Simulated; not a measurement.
# AlGaAs2: a test of stability by relaxation, part 3 of 4

The task, for AlGaAs2: disturb the structure and relax it again and break the symmetry and see whether a relaxation comes back.

DFT PBEsol, scalar-relativistic, plane waves, PAW. Earlier steps stand in the parts before.

### Step 7. The disturbed cell, one point

Input file input.yaml:

```yaml
crystal:
  lattice:
    - [2.004269419, 1.1571654886, 6.5443087535]
    - [-2.004269419, 1.1571654886, 6.5443087535]
    - [0.0, -2.3143309772, 6.5443087535]
  atoms:
    - { symbol: Al, position: [1.0709215928, 1.0459633525, 0.8203865154] }
    - { symbol: Ga, position: [0.453809781, 0.5270201762, 0.5133443521] }
    - { symbol: As, position: [0.1133920977, 0.0869313618, 0.2132422966] }
    - { symbol: As, position: [0.6118775285, 0.5900861094, 0.703027836] }
basis:
  ecutwfc: 420
kpoints:
  mp_grid: { grid: [6, 6, 6] }
hamiltonian:
  xc: pbesol
scf:
  occupations: { method: gaussian, width: 0.05 }
output:
  forces: true
  stress: true
  eigenvalues: true
  write_density: true
  write_potential: true
  elf: true
  volumetric_format: npy
```

Launch:

```console
> dft run input.yaml --threads 1 --pin off --max-ram 2560MiB --backend cpu --events-out ev --progress --plain --runs-dir out
```

Log:

```text
Warning: RAYON_NUM_THREADS=1 ignored (pool sized by the plan → 1); use --threads N
basis.fft_grid_basis auto: the FFT boxes are laid along the combinations [[1, -1, 0], [0, 1, 0], [0, -1, 1]] of the cell's own vectors, 4.009, 6.941 and 4.009 Å long. The dense box has 27×48×27 points. Along the cell's own vectors, as sized, it would have 48×48×48, 3.16 times as many. basis.fft_grid_basis: typed keeps the cell's own vectors: state it where this run's energies or levels are differenced outside the engine with another run's, or held beside a run that keeps those vectors. Those combinations have planes normal to reciprocal vector 3, as the cell's own vectors have. Each planar average written beside output.write_density, output.write_potential has a row for each plane of the box: 27. The volumetric files lie along those combinations, not along the cell's own vectors: a cube or XSF file states them, and fields.json those of NumPy files.
Engine: dft, x86_64-unknown-linux-gnu
Pseudopotentials: kind: paw
Pseudopotential: Al, paw, valence charge 3, recommended cutoff 420 eV (normal), Al.paw
Pseudopotential: Ga, paw, valence charge 13, recommended cutoff 420 eV (normal), Ga.paw
Pseudopotential: As, paw, valence charge 15, recommended cutoff 420 eV (normal), As.paw
Functional definition: PBEsol
  exchange = pbesol_x
  correlation = pbesol_c
Crystal: 4 atoms, lattice volume = 91.068 Å³
Basis set: ecut = 420 eV, 1779 PW (Γ), FFT grids on a1−a2, a2, −a2+a3, exchange–correlation on 54×96×54 points (8 copies of the dense FFT grid, shifted against one another)
Bands: 28, of which v1, the nominal top of the filled ones, is band 23 counted from 1 (22 counted from 0)
Symmetry: 1 space group operations
Space group: P1 (ITA 1), of the structure as read, at distance tolerance 4.5e-5 Å
k-points: 112 of 216 (time reversal used)
Non-local potential: Al, projectors of the file, l = 0: 2, l = 1: 2, l = 2: 1
Non-local potential: Ga, projectors of the file, l = 0: 2, l = 1: 2, l = 2: 3, l = 3: 1
Non-local potential: As, projectors of the file, l = 0: 2, l = 1: 2, l = 2: 3, l = 3: 1
PAW form: soft (Blöchl's): semilocal exchange-correlation on the pseudo side does not see the compensation charge
PAW frozen core: Al, regenerated for the run's functional, and the local potential with it (the file was generated under x = pbe(κ = 0.804, μ = 0.2195149727645171), c = pbe(β = 0.06672455060314922))
PAW frozen core: Ga, regenerated for the run's functional, and the local potential with it (the file was generated under x = pbe(κ = 0.804, μ = 0.2195149727645171), c = pbe(β = 0.06672455060314922))
PAW frozen core: As, regenerated for the run's functional, and the local potential with it (the file was generated under x = pbe(κ = 0.804, μ = 0.2195149727645171), c = pbe(β = 0.06672455060314922))
PAW one-centre angular grid: Al, 110 points (default); XC on 64 Gauss nodes
PAW one-centre angular grid: Ga, 590 points (default); XC on 64 Gauss nodes
PAW one-centre angular grid: As, 590 points (default); XC on 64 Gauss nodes
Initial density: superposition of atomic densities (neutral atoms: chi_scale 0, normalization atom), corrected by the library's trained network
Initial wavefunctions: pseudopotential atomic-orbital guess
Functional: x = pbesol(κ = 0.804, μ = 0.12345679012345678), c = pbesol(β = 0.046)
SCF iter   1: F=—  HF=-13891.272068 eV  |F-HF|=—  |Δ(HF+E_count)|=         —  Δρ=2.81e-3  dr2=1.24e-2  ethr=1.77e-3  ⟨swp⟩=6.4  Hψ=13916  notcnv=0
preconditioner: auto → LDOS  [metal: Δε(μ)=0.027 eV  Ē_g=12.307 eV  σ=0.050 eV  W_gap=0.30  n_scr=28 (ndim 8)  ℏωp=19.8 eV  f_vac=0.017  D(μ)=1.19/eV (n_scr^D=2)  β→1.0]
SCF iter   2: F=—  HF=-13891.271279 eV  |F-HF|=—  |Δ(HF+E_count)|=   7.90e-4  Δρ=1.55e-3  dr2=1.79e-3  ethr=2.70e-5  ⟨swp⟩=2.0  Hψ=7068  notcnv=0  defer=100
SCF iter   3: F=—  HF=-13891.269735 eV  |F-HF|=—  |Δ(HF+E_count)|=   1.54e-3  Δρ=6.25e-4  dr2=2.76e-4  ethr=3.88e-6  ⟨swp⟩=2.0  Hψ=5958  notcnv=0  defer=100
SCF iter   4: F=—  HF=-13891.269473 eV  |F-HF|=—  |Δ(HF+E_count)|=   2.62e-4  Δρ=1.23e-4  dr2=2.36e-5  ethr=6.00e-7  ⟨swp⟩=2.0  Hψ=5614  notcnv=0  defer=100
SCF iter   5: F=—  HF=-13891.269468 eV  |F-HF|=—  |Δ(HF+E_count)|=   4.98e-6  Δρ=4.30e-5  dr2=2.55e-6  ethr=5.13e-8  ⟨swp⟩=2.0  Hψ=5616  notcnv=0  defer=100
SCF iter   6: F=—  HF=-13891.269468 eV  |F-HF|=—  |Δ(HF+E_count)|=   7.31e-7  Δρ=1.08e-5  dr2=2.80e-7  ethr=5.53e-9  ⟨swp⟩=2.4  Hψ=5096  notcnv=0  defer=100
SCF iter   7: F=-13891.269468 eV  HF=-13891.269468 eV  |F-HF|=1.30e-8  |Δ(HF+E_count)|=   1.16e-9  Δρ=2.76e-6  dr2=1.61e-8  ethr=2.17e-10  ⟨swp⟩=12.6  Hψ=20825  notcnv=0
SCF 1 converged in 7 iterations: F = -13891.269468 eV  dr2 = 1.61e-8
SCF converged after 7 iterations
Free energy (F): -13891.269468 eV
Harris-Foulkes:  -13891.269468 eV  (|F-HF|=1.30e-8)
Internal energy: -13891.267915 eV  (E = F + TS)
E sigma→0 (E₀):  -13891.268692 eV
Entropy (-TS):   -0.001552 eV (-0.388 meV/atom)
Fermi energy:    7.550902 eV
--- Per-component energies (eV) ---
  E_band       = -601.494885
  E_kinetic    = 350.762733
  E_local      = -6523.085784  (includes V_loc(G=0)·N_el)
  E_nonlocal   = -899.839083
  E_hartree    = 3334.583589
  E_xc         = -267.048068
  E_vxc        = -247.878241  (∫ρ·V_xc dr)
  E_paw        = -5989.346950  (= ΣΔE_a)
  E_vpaw       = 49.380419  (= ΣTr[D̂ρ^β])
  E_aug_tail   = -0.000111  (compensation charges beyond the density's cutoff)
  E_ewald      = -3900.109215
  E_core_change = 2.814974  (= ΣΔE_core)
  E_smearing   = -0.001552  (= −TS)
  E_closure    = -0.000000  (closes the sum)
  Σ components = -13891.269468   (vs F -13891.269468, Δ=0.00e0)
--- Forces (eV/Å), atoms counted from 1 ---
  atom   1  Al    -0.25801388    -2.99938132     2.06916698
  atom   2  Ga     3.84533221    -2.60175842     1.45273256
  atom   3  As    -3.82636235     2.78964957    -2.08669314
  atom   4  As     0.23904892     2.81148563    -1.43522302
  max |Σ_I F_I| component: 1.66e-5 eV/Å
--- Stress (GPa, compression-positive) ---
       40.197475      -4.641450       2.909024
       -4.641450      -1.255637      -0.971194
        2.909024      -0.971195      -1.516303
  P = ⅓ Tr σ = 12.4752 GPa (124.752 kbar)
--- Band table (eV; the first three rows and the last of 112) ---
  k-point 0: bands = ["-28.0434", "-27.9565", "-27.9370", "-27.8510", "-27.8481", "-27.7468", "-27.7204", "-27.6704", "-27.6372", "-27.6330", "-7.9533", "-7.7339", "-7.7083", "-7.6408", "-7.6338", "-5.5466", "-4.1295", "1.9682", "3.7772", "5.8008", "6.9428", "7.5565", "7.6408", "7.7780", "8.1719", "10.3920", "11.0907", "11.5849"]
  k-point 1: bands = ["-28.0435", "-27.9565", "-27.9367", "-27.8507", "-27.8482", "-27.7467", "-27.7203", "-27.6704", "-27.6372", "-27.6328", "-7.9520", "-7.7324", "-7.7031", "-7.6407", "-7.6357", "-5.3280", "-3.9621", "2.2030", "3.6120", "4.5760", "5.3267", "5.8619", "7.3364", "8.4356", "9.3357", "10.9303", "11.3611", "12.3827"]
  k-point 2: bands = ["-28.0436", "-27.9564", "-27.9361", "-27.8503", "-27.8484", "-27.7465", "-27.7202", "-27.6704", "-27.6372", "-27.6325", "-7.9526", "-7.7291", "-7.6918", "-7.6459", "-7.6325", "-4.7976", "-3.5705", "1.9985", "3.3164", "3.4335", "3.5982", "5.1536", "6.3316", "7.8272", "9.0129", "11.4894", "12.9462", "13.4110"]
  k-point 111: bands = ["-28.0434", "-27.9565", "-27.9370", "-27.8510", "-27.8481", "-27.7468", "-27.7204", "-27.6704", "-27.6372", "-27.6330", "-7.9539", "-7.7336", "-7.7078", "-7.6408", "-7.6338", "-5.3024", "-4.5459", "3.4670", "3.7999", "4.6434", "5.8312", "7.0013", "7.4385", "7.8943", "8.8130", "10.6058", "11.2920", "12.5723"]
```

Wall time 41 s (1 thread of Oxide Virtual Turin-like (Zen 5), shared host); peak memory 0.52 GiB.

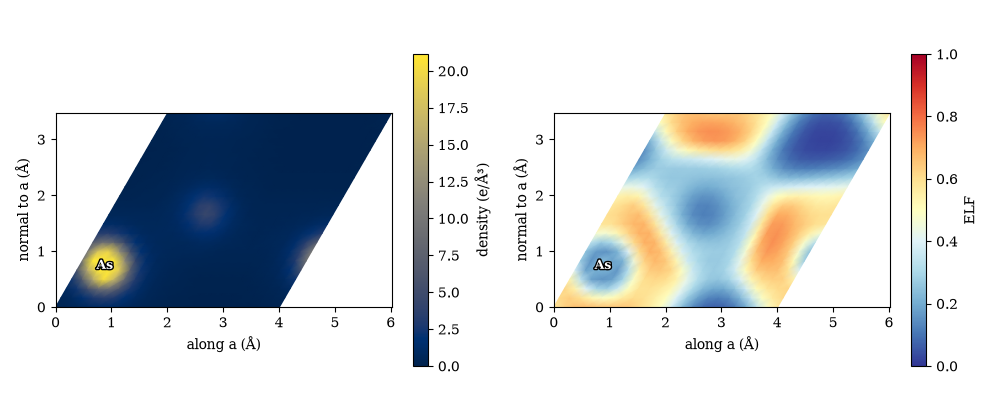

Density (left) and ELF (right) in a lattice plane of the grid's cell (edges 4.01 and 4.01 Å, at 0.414 of the third edge), which holds As. Only atoms in the plane are labelled; the density scale stops at 21.15 e/Å³. Both are smooth fields of the valence electrons: close to the nuclei they are not physical.

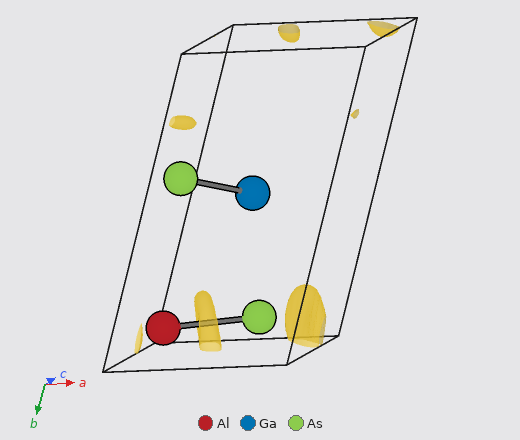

Surface of ELF = 0.80, drawn in one cell.

Outside the cores ELF peaks at 0.86 on the Al–As line, 1.0 Å from Al; 0.86 beside Al, off the lines to its neighbours, 1.0 Å from Al; 0.82 on the As–Al line, 1.2 Å from As.

[end of part 3 of 4]
